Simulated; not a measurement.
# C₃H₉NZn: one molecule under many settings

Aim: run C₃H₉NZn under a spread of inputs, and see what each costs and gives.

Method: the settings change from run to run; program: unnamed code, Gaussian basis.

### Step 1. The molecule

An earlier PBE0-D4 in a triple-zeta def2 set relaxation fixed the geometry.

SMILES `C[CH](C)[Zn][NH2]`, 14 atoms, charge 0, spin multiplicity 1.

Atoms are counted from 1 here; the program's logs count them from 0.

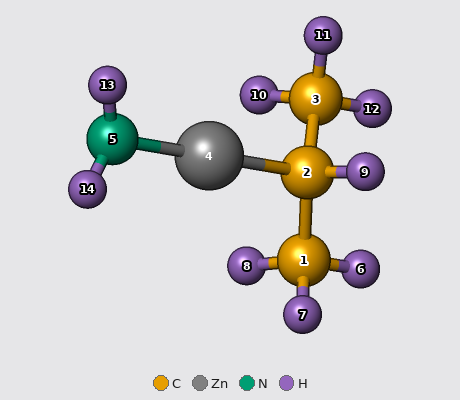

The geometry (carbon amber, zinc grey, nitrogen teal, hydrogen purple); atoms are numbered from 1 in the order of the file.

### Step 2. wB97/def2-TZVP

This run has atoms shaken by 0.08 Å.

in.yaml

```yaml
crystal:
  periodic: [false, false, false]
  atoms:
    - {symbol: C, position_ang: [-1.044455, 0.096925, 1.351114]}
    - {symbol: C, position_ang: [0.200855, 0.244413, 0.426111]}
    - {symbol: C, position_ang: [1.333301, -0.726973, 0.952565]}
    - {symbol: Zn, position_ang: [-0.102353, 0.358780, -1.226977]}
    - {symbol: N, position_ang: [-0.525625, 0.260904, -3.119328]}
    - {symbol: H, position_ang: [-0.793850, 0.224191, 2.442014]}
    - {symbol: H, position_ang: [-1.664427, 0.995401, 1.215639]}
    - {symbol: H, position_ang: [-1.492302, -0.946209, 1.167068]}
    - {symbol: H, position_ang: [0.702940, 1.275052, 0.852719]}
    - {symbol: H, position_ang: [1.020819, -1.818094, 0.676806]}
    - {symbol: H, position_ang: [2.224362, -0.599969, 0.453819]}
    - {symbol: H, position_ang: [1.439084, -0.768389, 1.999975]}
    - {symbol: H, position_ang: [0.215570, 0.391984, -3.783571]}
    - {symbol: H, position_ang: [-1.535378, 0.658058, -3.362786]}
basis:
  gaussian: {orbitals: def2-TZVP}
hamiltonian: {xc: {name: wB97}}
output: {forces: true}
```

Started as:

```sh
$ dft run in.yaml --threads 4 --pin off --events-out ev --progress --plain --max-ram 11315MiB
```

The log of the run:

```text
Functional definition: wB97
  name "wB97"
  cite "Chai & Head-Gordon, J. Chem. Phys. 128, 084106 (2008) doi:10.1063/1.2834918"
  cite "Becke, J. Chem. Phys. 107, 8554 (1997) doi:10.1063/1.475007"
  parameter omega = 0.4/bohr
  parameter cx1 = 1.13116
  parameter cx2 = -2.74915
  parameter cx3 = 12.0900
  parameter cx4 = -5.71642
  parameter css1 = -2.55352
  parameter css2 = 11.8926
  parameter css3 = -26.9452
  parameter css4 = 17.0927
  parameter cos1 = 3.99051
  parameter cos2 = -17.0066
  parameter cos3 = 1.07292
  parameter cos4 = 8.88211
  # The coefficients of nought are those of the uniform gas.
  exchange = spin_sum(e_x_unif_sr(omega)*poly(b97_u_x, 1, cx1, cx2, cx3, cx4)) + exact_x_lr(omega)
  correlation = spin_sum(e_c_pw_same_spin*poly(b97_u_same, 1, css1, css2, css3, css4))
      + integral(e_c_pw_opposite_spin*poly(b97_u_opposite, 1, cos1, cos2, cos3, cos4))
1551 factors; their error is unknown
480 factors; integrals over basis functions are off by at most 3.7e-5 eV
mean field evaluation 1: about -53161.8194 eV, gradient 7.3e1 eV
mean field evaluation 2: about -53160.2382 eV, gradient 9.5e1 eV
mean field evaluation 4: about -53170.9354 eV, gradient 3.9e0 eV
mean field evaluation 8: about -53170.9631 eV, gradient 3.0e-1 eV
mean field evaluation 16: about -53170.9178 eV, gradient 6.8e-4 eV
mean field -53170.91778104 eV, -1953.9951879107 hartree, gradient 8.9e-5 eV, S^2 0.000000; 0 other end points of the search recorded, 0 dependent functions left out
the calculation of the forces begins
reference -53170.91776760 eV, -1953.9951874166 hartree; 32, 32 occupied and 194, 194 virtual orbitals, 1551 factors
Total energy: -53170.91776760 eV, -1953.9951874166 hartree
Atom 0 at    -1.044455     0.096925     1.351114 Å, force     0.441987    -0.487409     0.290643 eV/Å
Atom 1 at     0.200855     0.244413     0.426111 Å, force     3.418554     1.750850     9.269126 eV/Å
Atom 2 at     1.333301    -0.726973     0.952565 Å, force    -3.912952    -2.771771    -1.945012 eV/Å
Atom 3 at    -0.102353     0.358780    -1.226977 Å, force    -1.476698     0.093700    -8.150659 eV/Å
Atom 4 at    -0.525625     0.260904    -3.119328 Å, force    -2.757687     0.875549     2.199563 eV/Å
Atom 5 at    -0.793850     0.224191     2.442014 Å, force     0.175038    -0.666951    -0.868631 eV/Å
Atom 6 at    -1.664427     0.995401     1.215639 Å, force    -0.717258    -0.771316    -0.444352 eV/Å
Atom 7 at    -1.492302    -0.946209     1.167068 Å, force    -0.017691     1.810362     0.432406 eV/Å
Atom 8 at     0.702940     1.275052     0.852719 Å, force    -1.331372    -1.802839    -1.433629 eV/Å
Atom 9 at     1.020819    -1.818094     0.676806 Å, force     0.482746     1.580041     0.436668 eV/Å
Atom 10 at     2.224362    -0.599969     0.453819 Å, force     2.342378     0.569276    -0.952520 eV/Å
Atom 11 at     1.439084    -0.768389     1.999975 Å, force     0.197517     0.501084     1.464622 eV/Å
Atom 12 at     0.215570     0.391984    -3.783571 Å, force    -0.383039     0.386510    -0.477877 eV/Å
Atom 13 at    -1.535378     0.658058    -3.362786 Å, force     3.538477    -1.067086     0.179651 eV/Å
Dipole moment:     0.071802     0.204122     0.199564 e Å
```

Wall time 8.5 s (4 threads of Arm Neoverse V1, shared host); peak memory 0.51 GiB.

Largest force 10.033 eV/Å, dipole 1.41 D.

### Step 3. SVWN5/def2-TZVPD

This run has atoms shaken by 0.03 Å, density fitting with def2-universal-jkfit.

in.yaml

```yaml
crystal:
  periodic: [false, false, false]
  atoms:
    - {symbol: C, position_ang: [-1.032859, 0.219134, 1.374219]}
    - {symbol: C, position_ang: [0.196189, 0.359544, 0.573512]}
    - {symbol: C, position_ang: [1.242371, -0.760639, 0.961841]}
    - {symbol: Zn, position_ang: [-0.094188, 0.397304, -1.336022]}
    - {symbol: N, position_ang: [-0.518639, 0.297123, -3.079866]}
    - {symbol: H, position_ang: [-0.806479, 0.153888, 2.469515]}
    - {symbol: H, position_ang: [-1.703482, 0.942361, 1.212750]}
    - {symbol: H, position_ang: [-1.525690, -0.835789, 1.180124]}
    - {symbol: H, position_ang: [0.624226, 1.385670, 0.865763]}
    - {symbol: H, position_ang: [0.878034, -1.705087, 0.653374]}
    - {symbol: H, position_ang: [2.260118, -0.626301, 0.457958]}
    - {symbol: H, position_ang: [1.472841, -0.776138, 2.033078]}
    - {symbol: H, position_ang: [0.199684, 0.421134, -3.727474]}
    - {symbol: H, position_ang: [-1.301279, 0.684340, -3.465753]}
basis:
  gaussian: {orbitals: def2-TZVPD, fitting: {mean_field: def2-universal-jkfit}}
hamiltonian: {xc: {name: SVWN5}}
output: {forces: true}
```

Launched as before.

The log of the run:

```text
Functional definition: SVWN5
  name "SVWN5"
  cite "Dirac, Proc. Camb. Phil. Soc. 26, 376 (1930) doi:10.1017/S0305004100016108"
  cite "Slater, Phys. Rev. 81, 385 (1951) doi:10.1103/PhysRev.81.385"
  cite "Vosko, Wilk & Nusair, Can. J. Phys. 58, 1200 (1980) doi:10.1139/p80-159"
  exchange = slater_x
  correlation = vwn5_c
728 factors; integrals over basis functions are off by at most 4.6e-1 eV
mean field evaluation 1: about -53013.0890 eV, gradient 1.4e2 eV
mean field evaluation 2: about -52854.8706 eV, gradient 2.9e2 eV
mean field evaluation 4: about -53045.8800 eV, gradient 3.3e1 eV
mean field evaluation 8: about -53047.6857 eV, gradient 2.9e-1 eV
mean field evaluation 16: about -53047.6838 eV, gradient 1.7e-4 eV
mean field -53047.68384820 eV, -1949.4664244099 hartree, gradient 1.9e-5 eV, S^2 0.000000; 0 other end points of the search recorded, 0 dependent functions left out
the calculation of the forces begins
reference -53047.68391045 eV, -1949.4664266974 hartree; 32, 32 occupied and 248, 248 virtual orbitals, 728 factors
Total energy: -53047.68391045 eV, -1949.4664266974 hartree
Atom 0 at    -1.032859     0.219134     1.374219 Å, force     1.381430    -5.330362     1.183028 eV/Å
Atom 1 at     0.196189     0.359544     0.573512 Å, force     2.334032     0.378731     0.208767 eV/Å
Atom 2 at     1.242371    -0.760639     0.961841 Å, force     0.815598     2.471334    -0.918153 eV/Å
Atom 3 at    -0.094188     0.397304    -1.336022 Å, force    -0.296555     0.013608     0.298296 eV/Å
Atom 4 at    -0.518639     0.297123    -3.079866 Å, force     1.423348    -1.468625     2.528532 eV/Å
Atom 5 at    -0.806479     0.153888     2.469515 Å, force     0.012617     0.260833    -0.300643 eV/Å
Atom 6 at    -1.703482     0.942361     1.212750 Å, force    -2.997248     2.985057    -0.634867 eV/Å
Atom 7 at    -1.525690    -0.835789     1.180124 Å, force     0.493477     1.686172     0.165243 eV/Å
Atom 8 at     0.624226     1.385670     0.865763 Å, force    -0.112942    -1.026834    -0.450366 eV/Å
Atom 9 at     0.878034    -1.705087     0.653374 Å, force    -0.543694    -1.445756    -0.266917 eV/Å
Atom 10 at     2.260118    -0.626301     0.457958 Å, force    -1.063074    -0.010881     0.330808 eV/Å
Atom 11 at     1.472841    -0.776138     2.033078 Å, force    -0.244478     0.023433     0.355358 eV/Å
Atom 12 at     0.199684     0.421134    -3.727474 Å, force     1.810748     0.120067    -1.431709 eV/Å
Atom 13 at    -1.301279     0.684340    -3.465753 Å, force    -3.013258     1.343222    -1.067378 eV/Å
Dipole moment:     0.066602     0.160095     0.015679 e Å
```

It took 2.4 s on 4 threads of Arm Neoverse V1, shared host; peak memory 0.45 GiB.

Largest force 5.632 eV/Å, dipole 0.84 D.

### Step 4. B2PLYP/def2-mTZVP

in.yaml

```yaml
crystal:
  periodic: [false, false, false]
  atoms:
    - {symbol: C, position_ang: [-1.031290, 0.153011, 1.397068]}
    - {symbol: C, position_ang: [0.243661, 0.322287, 0.574491]}
    - {symbol: C, position_ang: [1.270359, -0.745647, 0.942730]}
    - {symbol: Zn, position_ang: [-0.121199, 0.363660, -1.343586]}
    - {symbol: N, position_ang: [-0.487529, 0.267992, -3.127802]}
    - {symbol: H, position_ang: [-0.807541, 0.165175, 2.472293]}
    - {symbol: H, position_ang: [-1.760186, 0.946123, 1.209049]}
    - {symbol: H, position_ang: [-1.525934, -0.800944, 1.189048]}
    - {symbol: H, position_ang: [0.673384, 1.302020, 0.817620]}
    - {symbol: H, position_ang: [0.912046, -1.752430, 0.706536]}
    - {symbol: H, position_ang: [2.222607, -0.608856, 0.423012]}
    - {symbol: H, position_ang: [1.482599, -0.729579, 2.020276]}
    - {symbol: H, position_ang: [0.255400, 0.416203, -3.795110]}
    - {symbol: H, position_ang: [-1.326376, 0.701005, -3.485624]}
basis:
  gaussian: {orbitals: def2-mTZVP}
hamiltonian: {xc: {name: B2PLYP}}
output: {forces: true}
```

Launched as before.

The log of the run:

```text
Functional definition: B2PLYP
  name "B2PLYP"
  cite "Grimme, J. Chem. Phys. 124, 034108 (2006) doi:10.1063/1.2148954"
  cite "Becke, Phys. Rev. A 38, 3098 (1988) doi:10.1103/PhysRevA.38.3098"
  cite "Lee, Yang & Parr, Phys. Rev. B 37, 785 (1988) doi:10.1103/PhysRevB.37.785"
  parameter a = 0.53
  parameter c = 0.27
  exchange = (1 - a)*b88_x + a*exact_x
  correlation = (1 - c)*lyp_c + c*(mp2_os + mp2_ss)
1373 factors; integrals over basis functions are off by at most 1.1e-3 eV
mean field evaluation 1: about -53133.7704 eV, gradient 7.7e1 eV
mean field evaluation 2: about -53133.9223 eV, gradient 7.7e1 eV
mean field evaluation 4: about -53145.6235 eV, gradient 1.4e1 eV
mean field evaluation 8: about -53145.7880 eV, gradient 1.3e0 eV
mean field evaluation 16: about -53145.7906 eV, gradient 1.8e-4 eV
mean field -53145.79057409 eV, -1953.0717800870 hartree, gradient 1.6e-6 eV, S^2 0.000000; 0 other end points of the search recorded, 0 dependent functions left out
9 core orbitals not correlated: weight in the atoms' cores, before any rotation towards them, 1.000 or more for the frozen orbitals, at most 0.000 for the correlated occupied ones
reference -53145.79077514 eV, -1953.0717874757 hartree; 23, 23 occupied and 104, 104 virtual orbitals, 1373 factors
second order -36.39862267 eV of doubles, -0.00000000 eV of singles
the calculation of the forces begins
Total energy: -53155.61840326 eV, -1953.4329461477 hartree
Atom 0 at    -1.031290     0.153011     1.397068 Å, force    -0.180502    -0.033409     0.150051 eV/Å
Atom 1 at     0.243661     0.322287     0.574491 Å, force     0.083186     0.185469     0.054673 eV/Å
Atom 2 at     1.270359    -0.745647     0.942730 Å, force     0.149966    -0.162919     0.083893 eV/Å
Atom 3 at    -0.121199     0.363660    -1.343586 Å, force    -0.001256     0.005361     0.000037 eV/Å
Atom 4 at    -0.487529     0.267992    -3.127802 Å, force    -0.031699    -0.095008    -0.077369 eV/Å
Atom 5 at    -0.807541     0.165175     2.472293 Å, force    -0.025363     0.005620    -0.072636 eV/Å
Atom 6 at    -1.760186     0.946123     1.209049 Å, force     0.043446    -0.053468     0.021220 eV/Å
Atom 7 at    -1.525934    -0.800944     1.189048 Å, force     0.028977     0.072326     0.011905 eV/Å
Atom 8 at     0.673384     1.302020     0.817620 Å, force    -0.017509    -0.063318     0.033212 eV/Å
Atom 9 at     0.912046    -1.752430     0.706536 Å, force     0.031961     0.071244     0.011434 eV/Å
Atom 10 at     2.222607    -0.608856     0.423012 Å, force    -0.057552    -0.013969     0.041065 eV/Å
Atom 11 at     1.482599    -0.729579     2.020276 Å, force    -0.003432    -0.002824    -0.076943 eV/Å
Atom 12 at     0.255400     0.416203    -3.795110 Å, force     0.106231     0.021728    -0.113007 eV/Å
Atom 13 at    -1.326376     0.701005    -3.485624 Å, force    -0.126454     0.063168    -0.067536 eV/Å
Dipole moment:     0.048095     0.225244     0.006019 e Å
```

It took 7.5 s on 4 threads of Arm Neoverse V1, shared host; peak memory 0.52 GiB.

Largest force 0.237 eV/Å, dipole 1.11 D.

(Continued in part 2 of 2.)
